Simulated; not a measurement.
# Structure of OsTe₂

OsTe₂ (space group Pa3̄, No. 205); a = 6.391 Å. This is the relaxed structure, by PBEsol.

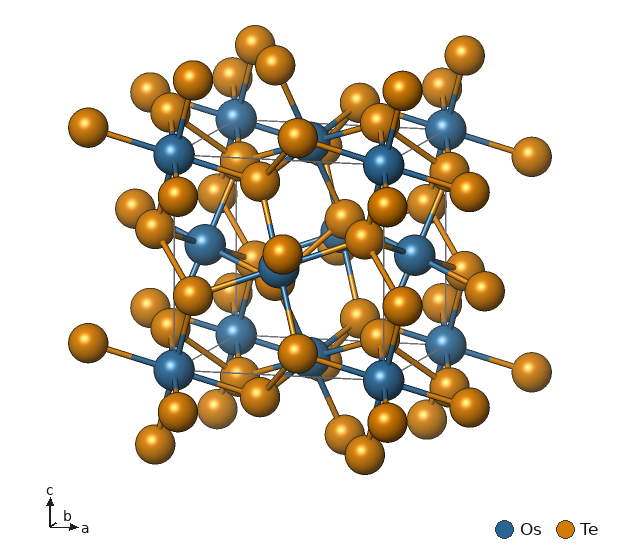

Thin lines mark the conventional cell. Atoms beyond the cell are drawn where they complete the neighbours of those inside.

Around each Os lie six Te, at the corners of an octahedron, 2.64 Å away. The OsTe₆ octahedra share corners with one another. Each Te is bound to three Os and one Te. The bonds link all atoms into one three-dimensional net.

With 4 formula units in a cell of 261.0 Å³ the density is 11.34 g/cm³.

Run time: 3.6 min on 4 threads of Arm Neoverse V2, shared host (cell relaxation, PBEsol, Te2Os, 12 atoms, k-mesh 6×6×6, cutoff 1120 eV).
